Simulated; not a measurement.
# Ti: geometry relaxation

The run: geometry relaxation of Ti (P6₃/mmc, 2 atoms in the cell). Method and program: DFT, PBE, dispersion d4, plane waves, PAW, no spin polarisation.

The structure derives from an entry of the Crystallography Open Database. Figures and captions count atoms from 1; the log counts them from 0 in places.

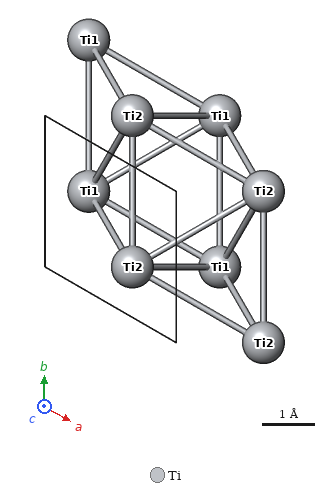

**Figure 1.** The structure as given in the input (ball-and-stick view of the cell of the calculation, repeated 2 × 2 × 1, along the c axis; atoms are numbered from 1 in the order of the input).

The input:
```yaml
crystal:
  lattice:
    - [2.9207873661, 0.0, 0.0]
    - [-1.460393683, 2.5294760581, 0.0]
    - [0.0, 0.0, 4.6327066206]
  atoms:
    - { symbol: Ti, position: [0.3333333333, 0.6666666667, 0.25] }
    - { symbol: Ti, position: [0.6666666667, 0.3333333333, 0.75] }
basis:
  ecutwfc: 420
kpoints:
  mp_grid: { grid: [18, 18, 10] }
hamiltonian:
  xc: pbe
  dispersion: d4
scf:
  occupations: { method: fermi_dirac, width: 0.15 }
  n_extra_bands: 4
output:
  forces: true
  eigenvalues: true
  stress: true
relax:
  adjacent_minimum: "off"
  f_tol: 0.001
  max_steps: 60
  cell: { stress_tol: 0.01, fix: [volume] }
```

Hardware: 1 thread of Intel Xeon @ 2.90GHz (Ice Lake), 32 GiB of memory available, shared host.

Launch command:
```bash
dft run input.yaml --threads 1 --pin off --max-ram 3072MiB --backend cpu --events-out ev --progress --plain --runs-dir out
```

What the program printed:
```
scf.n_extra_bands = 4 over 12 filled bands (N_el = 24.0): the run solves 16 bands
Engine: dft, x86_64-unknown-linux-gnu
Pseudopotentials: kind: paw
Pseudopotential: Ti, paw, valence charge 12, recommended cutoff 420 eV (normal), Ti.paw
Functional definition: PBE
  parameter kappa = 0.804
  parameter beta = 0.06672455060314922
  exchange = pbe_x(kappa = kappa, mu = beta*pi^2/3)
  correlation = pbe_c(beta = beta)
Crystal: 2 atoms, lattice volume = 34.227 Å³
Basis set: ecut = 420 eV, 687 PW (Γ), exchange–correlation on 40×40×64 points (8 copies of the dense FFT grid, shifted against one another)
Bands: 16, of which v1, the nominal top of the filled ones, is band 12 counted from 1 (11 counted from 0)
Symmetry: 24 space group operations
Space group: P63/mmc (ITA 194), of the structure as read, at distance tolerance 3.2e-5 Å
k-points: 222 of 3240
Non-local potential: Ti, projectors of the file, l = 0: 3, l = 1: 2, l = 2: 3, l = 3: 1
PAW form: soft (Blöchl's): semilocal exchange-correlation on the pseudo side does not see the compensation charge
PAW one-centre angular grid: Ti, 590 points (default); XC on 64 Gauss nodes
Initial density: superposition of atomic densities (neutral atoms: chi_scale 0, normalization atom), corrected by the library's trained network
Initial wavefunctions: pseudopotential atomic-orbital guess
Functional: x = pbe(κ = 0.804, μ = 0.2195149727645171), c = pbe(β = 0.06672455060314922)
SCF iter   1: F=—  HF=-4999.824983 eV  |F-HF|=—  |Δ(HF+E_count)|=         —  Δρ=3.44e-3  dr2=1.63e-3  ethr=1.77e-3  ⟨swp⟩=3.3  Hψ=13668  notcnv=0
preconditioner: auto → none  [metal: Δε(μ)=0.003 eV  Ē_g=2.876 eV  σ=0.150 eV  W_gap=0.00  n_scr=8 (ndim 8)  ℏωp=18.0 eV  f_vac=0.000  D(μ)=2.36/eV (n_scr^D=22)  sad-step TF]
SCF iter   2: F=—  HF=-4999.824839 eV  |F-HF|=—  |Δ(HF+E_count)|=   1.44e-4  Δρ=1.87e-3  dr2=5.50e-4  ethr=6.78e-6  ⟨swp⟩=1.2  Hψ=5518  notcnv=0
SCF iter   3: F=—  HF=-4999.825083 eV  |F-HF|=—  |Δ(HF+E_count)|=   2.44e-4  Δρ=1.90e-4  dr2=6.16e-6  ethr=2.29e-6  ⟨swp⟩=2.0  Hψ=4485  notcnv=0
SCF iter   4: F=—  HF=-4999.825083 eV  |F-HF|=—  |Δ(HF+E_count)|=   7.49e-7  Δρ=4.42e-5  dr2=6.01e-7  ethr=2.57e-8  ⟨swp⟩=2.6  Hψ=6762  notcnv=0
iter 5 did not close the SCF: its close was put off for the readings that it lacked (scf_convergence_deferred on its scf_iter line)
SCF iter   5: F=-4999.825083 eV  HF=-4999.825083 eV  |F-HF|=1.33e-8  |Δ(HF+E_count)|=   1.58e-7  Δρ=1.05e-5  dr2=2.63e-8  ethr=2.51e-9  ⟨swp⟩=2.2  Hψ=6076  notcnv=0
SCF iter   6: F=-4999.825083 eV  HF=-4999.825083 eV  |F-HF|=4.46e-11  |Δ(HF+E_count)|=   2.09e-9  Δρ=1.29e-6  dr2=3.12e-10  ethr=1.10e-10  ⟨swp⟩=1.1  Hψ=11938  notcnv=0
SCF 1 converged in 6 iterations: F = -4999.825083 eV  dr2 = 3.12e-10
  greatest PAW one-centre occupation: 0.999 electrons in one spin orbital (limit 2), on the Ti atom at site 1 (counted from 0), in its partial waves of l = 0
relax step   1: F+E_penalty+E_count = -4999.82508332 eV  Δ(F+E_penalty+E_count) = +0.000e0 eV  max|allowed force component| = 5.551e-17 eV/Å  Δτ_max = 0.0000 Å  P = +0.392 GPa  Ω = 34.227 Å³  fix = [volume]  reactions: volume +0.392 GPa  (6 SCF iters, dr2 threshold 1.00e-7 eV, accepted)
Initial density: handed on by an earlier stage of this run
Initial wavefunctions: those handed on with the density
iter 1 solved again at ethr=4.59e-11 eV; its pass at ethr=3.10e-3 eV (dr2=1.10e-8 eV) is discarded
SCF iter   1: F=—  HF=-4999.825086 eV  |F-HF|=—  |Δ(HF+E_count)|=         —  Δρ=1.18e-5  dr2=2.11e-8  ethr=4.59e-11  ⟨swp⟩=3.6  Hψ=25854  notcnv=0
preconditioner: auto → none  [metal: Δε(μ)=0.012 eV  Ē_g=2.874 eV  σ=0.150 eV  W_gap=0.02  n_scr=8 (ndim 8)  ℏωp=18.0 eV  f_vac=0.000  D(μ)=2.37/eV (n_scr^D=22)]
SCF iter   2: F=—  HF=-4999.825084 eV  |F-HF|=—  |Δ(HF+E_count)|=   1.83e-6  Δρ=5.27e-6  dr2=2.89e-9  ethr=4.59e-11  ⟨swp⟩=2.2  Hψ=5969  notcnv=0
iter 3 did not close the SCF: its close was put off for the readings that it lacked (scf_convergence_deferred on its scf_iter line)
SCF iter   3: F=-4999.825084 eV  HF=-4999.825084 eV  |F-HF|=1.00e-11  |Δ(HF+E_count)|=  8.37e-10  Δρ=1.05e-6  dr2=1.20e-10  ethr=1.21e-11  ⟨swp⟩=2.1  Hψ=4306  notcnv=0
iter 4 did not close the SCF: its close was put off for the readings that it lacked (scf_convergence_deferred on its scf_iter line)
SCF iter   4: F=-4999.825084 eV  HF=-4999.825084 eV  |F-HF|=4.55e-12  |Δ(HF+E_count)|=  2.27e-11  Δρ=2.69e-7  dr2=5.73e-12  ethr=1.00e-12  ⟨swp⟩=2.2  Hψ=4823  notcnv=0
iter 5 did not close the SCF: its close was put off for the readings that it lacked (scf_convergence_deferred on its scf_iter line)
SCF iter   5: F=-4999.825084 eV  HF=-4999.825084 eV  |F-HF|=9.09e-13  |Δ(HF+E_count)|=  7.28e-12  Δρ=2.63e-8  dr2=7.29e-14  ethr=1.00e-12  ⟨swp⟩=1.0  Hψ=3552  notcnv=0
iter 6 did not close the SCF: its close was put off for the readings that it lacked (scf_convergence_deferred on its scf_iter line)
SCF iter   6: F=-4999.825084 eV  HF=-4999.825084 eV  |F-HF|=9.09e-13  |Δ(HF+E_count)|=  9.09e-13  Δρ=6.68e-9  dr2=5.48e-15  ethr=1.00e-12  ⟨swp⟩=1.0  Hψ=3552  notcnv=0
SCF iter   7: F=-4999.825084 eV  HF=-4999.825084 eV  |F-HF|=0.00e0  |Δ(HF+E_count)|=  1.82e-12  Δρ=7.74e-10  dr2=5.19e-17  ethr=1.00e-12  ⟨swp⟩=1.0  Hψ=7994  notcnv=0
SCF 2 converged in 7 iterations: F = -4999.825084 eV  dr2 = 5.19e-17
relax step   2: F+E_penalty+E_count = -4999.82508395 eV  Δ(F+E_penalty+E_count) = -6.312e-7 eV  max|allowed force component| = 2.683e-16 eV/Å  Δτ_max = 0.0000 Å  P = +0.392 GPa  Ω = 34.227 Å³  energy of the carried Pulay correction = -1.767e-8 eV  fix = [volume]  reactions: volume +0.392 GPa  (7 SCF iters, dr2 threshold 1.10e-9 eV, accepted)
Initial wavefunctions: pseudopotential atomic-orbital guess (no wavefunctions were taken with the density)
iter 1 solved again at ethr=9.51e-10 eV; its pass at ethr=3.10e-3 eV (dr2=2.28e-7 eV) is discarded
SCF iter   1: F=—  HF=-4999.825086 eV  |F-HF|=—  |Δ(HF+E_count)|=         —  Δρ=1.08e-6  dr2=1.31e-10  ethr=9.51e-10  ⟨swp⟩=3.0  Hψ=24843  notcnv=0
SCF iter   2: F=—  HF=-4999.825084 eV  |F-HF|=—  |Δ(HF+E_count)|=   1.83e-6  Δρ=6.19e-7  dr2=5.73e-11  ethr=5.44e-13 (applied; sched 1.00e-12)  ⟨swp⟩=3.0  Hψ=7838  notcnv=0
SCF iter   3: F=—  HF=-4999.825084 eV  |F-HF|=—  |Δ(HF+E_count)|=  9.09e-13  Δρ=3.84e-7  dr2=1.75e-11  ethr=2.39e-13 (applied; sched 1.00e-12)  ⟨swp⟩=1.1  Hψ=3571  notcnv=0
SCF iter   4: F=—  HF=-4999.825084 eV  |F-HF|=—  |Δ(HF+E_count)|=  5.46e-12  Δρ=2.08e-7  dr2=4.58e-12  ethr=7.31e-14 (applied; sched 1.00e-12)  ⟨swp⟩=1.0  Hψ=3555  notcnv=0
iter 5 did not close the SCF: its close was put off for the readings that it lacked (scf_convergence_deferred on its scf_iter line)
SCF iter   5: F=-4999.825084 eV  HF=-4999.825084 eV  |F-HF|=1.82e-12  |Δ(HF+E_count)|=  1.82e-12  Δρ=4.61e-8  dr2=1.99e-13  ethr=1.91e-14 (applied; sched 1.00e-12)  ⟨swp⟩=2.2  Hψ=4542  notcnv=0
iter 6 did not close the SCF: its close was put off for the readings that it lacked (scf_convergence_deferred on its scf_iter line)
SCF iter   6: F=-4999.825084 eV  HF=-4999.825084 eV  |F-HF|=0.00e0  |Δ(HF+E_count)|=  9.09e-13  Δρ=3.23e-8  dr2=1.16e-13  ethr=3.33e-15 (applied; sched 1.00e-12)  ⟨swp⟩=1.0  Hψ=3553  notcnv=0
iter 7 did not close the SCF: its close was put off for the readings that it lacked (scf_convergence_deferred on its scf_iter line)
SCF iter   7: F=-4999.825084 eV  HF=-4999.825084 eV  |F-HF|=9.09e-13  |Δ(HF+E_count)|=  9.09e-13  Δρ=1.73e-8  dr2=3.34e-14  ethr=3.33e-15 (applied; sched 1.00e-12)  ⟨swp⟩=1.0  Hψ=3552  notcnv=0
iter 8 did not close the SCF: its close was put off for the readings that it lacked (scf_convergence_deferred on its scf_iter line)
SCF iter   8: F=-4999.825084 eV  HF=-4999.825084 eV  |F-HF|=1.82e-12  |Δ(HF+E_count)|=  2.73e-12  Δρ=8.08e-9  dr2=7.51e-15  ethr=3.33e-15 (applied; sched 1.00e-12)  ⟨swp⟩=1.0  Hψ=3552  notcnv=0
SCF iter   9: F=-4999.825084 eV  HF=-4999.825084 eV  |F-HF|=9.09e-13  |Δ(HF+E_count)|=  9.09e-13  Δρ=2.92e-9  dr2=9.71e-16  ethr=1.00e-12  ⟨swp⟩=1.2  Hψ=8038  notcnv=0
SCF 3 converged in 9 iterations: F = -4999.825084 eV  dr2 = 9.71e-16
relax step   3: F+E_penalty+E_count = -4999.82508388 eV  Δ(F+E_penalty+E_count) = +7.072e-8 eV  max|allowed force component| = 2.591e-16 eV/Å  Δτ_max = 0.0000 Å  P = +0.392 GPa  Ω = 34.227 Å³  fix = [volume]  reactions: volume +0.392 GPa  stress off target by 6.30e-4 GPa on what of the cell is left free  SCF on the basis re-selected at this cell (its energy is not comparable with the rows above)  (9 SCF iters)
```

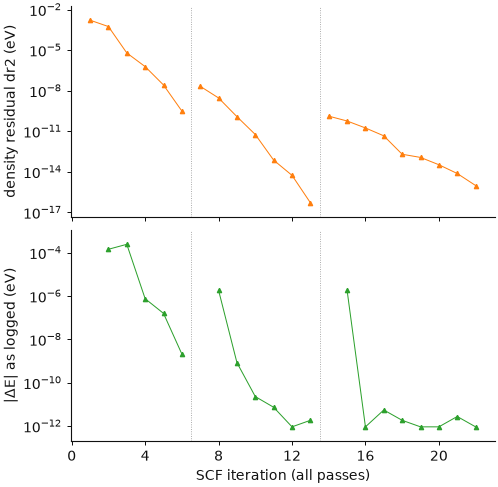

**Figure 2.** Convergence of the self-consistent field: density residual dr2 and size of the energy change against the SCF iteration. The dotted lines part the SCF passes of the relaxation: geometry steps, rejected trials and re-solves on a re-selected basis. The passes take 6, 7 and 9 iterations.

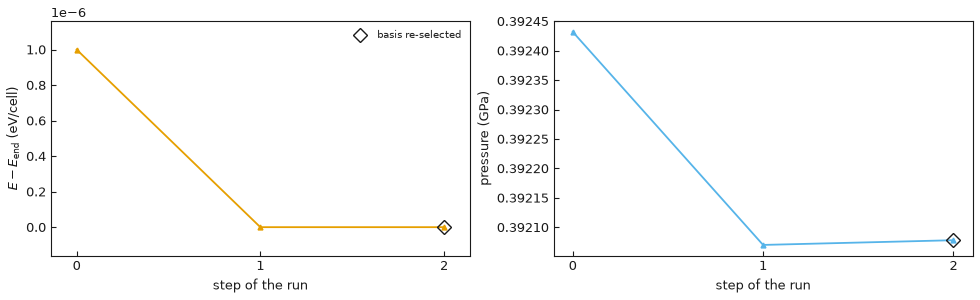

**Figure 3.** Progress of the relaxation, step by step (the first geometry is step 0 here and step 1 in the log). The energy falls by next to nothing (0.0 meV per cell of the calculation) in 1 geometry step. All forces vanish by symmetry. Pressure: 0.39 GPa at the start and 0.39 GPa at the end. No atom moves by more than 0.005 Å. The cell doesn't change. The space group stays P6_3/mmc (No. 194). A last SCF at the same geometry on a re-selected plane-wave basis shifts the energy by next to nothing (0.0 meV per cell of the calculation). (Atoms are counted from 1 in the order of the input.)

```
basis re-selected at this cell: Δ(F+E_penalty+E_count) = +7.072e-8 eV, ΔP = +0.000 GPa vs the last step (what re-selecting the basis moved, of the pressure what is left beyond the Pulay correction that the steps carried, after the strain that the cell walked since its last selection, with what the two solves' SCF thresholds leave and, on support functions, any second-order correction that the steps lacked; it is no measure of the basis error at this ecutwfc). This SCF's stress stands 6.30e-4 GPa from its target on what of the cell is left free (relax.cell.stress_tol is 1.00e-2 GPa) and its largest allowed force component is 2.59e-16 eV/Å (relax.f_tol is 1.00e-3 eV/Å): within both
SCF converged after 9 iterations
Free energy (F): -4999.825084 eV
Harris-Foulkes:  -4999.825084 eV  (|F-HF|=9.09e-13)
Internal energy: -4999.638677 eV  (E = F + TS)
E sigma→0 (E₀):  -4999.731880 eV
Entropy (-TS):   -0.186407 eV (-93.203 meV/atom)
Fermi energy:    13.575911 eV
--- Per-component energies (eV) ---
  E_band       = -308.505419
  E_kinetic    = 545.684775
  E_local      = -1609.820239  (includes V_loc(G=0)·N_el)
  E_nonlocal   = 16.264631
  E_hartree    = 662.789588
  E_xc         = -195.191555
  E_vxc        = -244.223227  (∫ρ·V_xc dr)
  E_paw        = -2095.309037  (= ΣΔE_a)
  E_vpaw       = -341.990754  (= ΣTr[D̂ρ^β])
  E_aug_tail   = 0.000220  (compensation charges beyond the density's cutoff)
  E_ewald      = -2323.647522
  E_disp       = -0.409537  (pairwise vdW)
  E_smearing   = -0.186407  (= −TS)
  E_closure    = 0.000000  (closes the sum)
  Σ components = -4999.825084   (vs F -4999.825084, Δ=0.00e0)
--- Forces (eV/Å), atoms counted from 1 ---
  atom   1  Ti     0.00000000    -0.00000000     0.00000000
  atom   2  Ti    -0.00000000     0.00000000    -0.00000000
  max |Σ_I F_I| component: 0.00e0 eV/Å
--- Stress (GPa, compression-positive) ---
        0.391763      -0.000000       0.000000
       -0.000000       0.391763       0.000000
        0.000000       0.000000       0.392708
  P = ⅓ Tr σ = 0.3921 GPa (3.921 kbar)
--- Band table (eV; the first three rows and the last of 222) ---
  k-point 0: bands = ["-43.1530", "-43.0070", "-19.7649", "-19.1086", "-19.1086", "-19.0193", "-19.0036", "-19.0036", "7.3988", "10.9015", "14.4077", "14.4083", "14.4083", "14.5275", "14.9167", "14.9167"]
  k-point 1: bands = ["-43.1494", "-43.0106", "-19.7473", "-19.1060", "-19.1060", "-19.0383", "-19.0062", "-19.0062", "7.4844", "10.8610", "14.2591", "14.3663", "14.3663", "14.4794", "14.8695", "14.8695"]
  k-point 2: bands = ["-43.1392", "-43.0211", "-19.6963", "-19.0986", "-19.0986", "-19.0933", "-19.0137", "-19.0137", "7.7363", "10.7090", "13.9369", "14.2902", "14.2902", "14.3429", "14.7466", "14.7466"]
  k-point 221: bands = ["-42.9930", "-42.9930", "-19.5802", "-19.5802", "-19.3964", "-19.3964", "-19.1279", "-19.1279", "12.3583", "12.3583", "12.5359", "12.5359", "13.4019", "13.4019", "15.3318", "15.3318"]
--- Relaxed structure (2 steps of the walk, 2 accepted, 1 SCFs on fresh bases) ---
  F+E_penalty+E_count = -4999.82508388 eV   max|allowed force component| = 2.591e-16 eV/Å   (the final SCF, on the basis selected at the relaxed cell)
  cell:  # Å, volume = 34.2267 Å³
    - [2.920514341829804, -2.8864690180881123e-11, -1.1550321258131968e-34]
    - [-1.4602571708899044, 2.5292396121558327, 5.775160628967121e-35]
    - [-1.8320145582525954e-34, 0.0, 4.633572838211452]
  atoms:
    - { symbol: Ti, position: [0.33333333333333337, 0.6666666666666666, 0.25] }
    - { symbol: Ti, position: [0.6666666666666667, 0.33333333333333337, 0.7499999999999999] }
```

Trajectory as extended XYZ (Å, eV, eV/Å), 3 frames, from step=1 to step=3:
```
2
Lattice="2.9208 0.0000 0.0000 -1.4604 2.5295 0.0000 0.0000 0.0000 4.6327" Properties=species:S:1:pos:R:3:forces:R:3 step=1 energy=-4999.82508 pressure_GPa=0.39
Ti    0.0000    1.6863    1.1582    0.0000   0.0000   0.0000
Ti    1.4604    0.8432    3.4745    0.0000   0.0000   0.0000
2
Lattice="2.9205 0.0000 0.0000 -1.4603 2.5292 0.0000 0.0000 0.0000 4.6336" Properties=species:S:1:pos:R:3:forces:R:3 step=2 energy=-4999.82508 pressure_GPa=0.39
Ti    0.0000    1.6862    1.1584    0.0000   0.0000   0.0000
Ti    1.4603    0.8431    3.4752    0.0000   0.0000   0.0000
2
Lattice="2.9205 0.0000 0.0000 -1.4603 2.5292 0.0000 0.0000 0.0000 4.6336" Properties=species:S:1:pos:R:3:forces:R:3 step=3 energy=-4999.82508 pressure_GPa=0.39
Ti    0.0000    1.6862    1.1584    0.0000   0.0000   0.0000
Ti    1.4603    0.8431    3.4752    0.0000   0.0000   0.0000
```

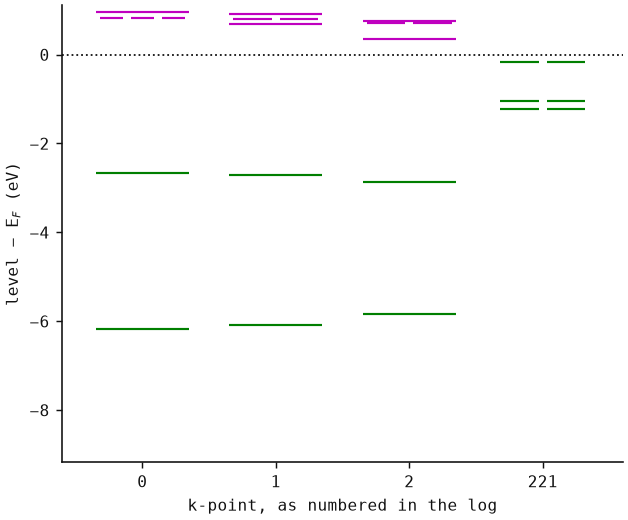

**Figure 4.** Kohn–Sham levels near the Fermi level (dotted) at the few k-points that the log prints; levels within 0.02 eV of each other stand side by side. The system is metallic on the full mesh.

Summary:

| quantity | value |
| --- | --- |
| outcome | converged |
| space group (tolerance 0.01 Å) | P6₃/mmc (194) |
| electrons treated | 24 |
| free energy | −4999.8251 eV |
| Fermi energy | 13.576 eV |
| gap on the k-point mesh | none (metallic) |
| pressure | 0.39 GPa |
| final volume | 34.23 Å³ |
| largest force (length of the vector) at the end | under 0.001 eV/Å |
| final cell | a = 2.921 Å, b = 2.921 Å, c = 4.634 Å, α = 90.00°, β = 90.00°, γ = 120.00° |
| wall time | 17 s |
| peak memory | 0.47 GiB |

Settings chosen away from the usual ones: scf.n_extra_bands set to 4; hamiltonian.dispersion set to d4. Results for this metal are sensitive to the k-point mesh.
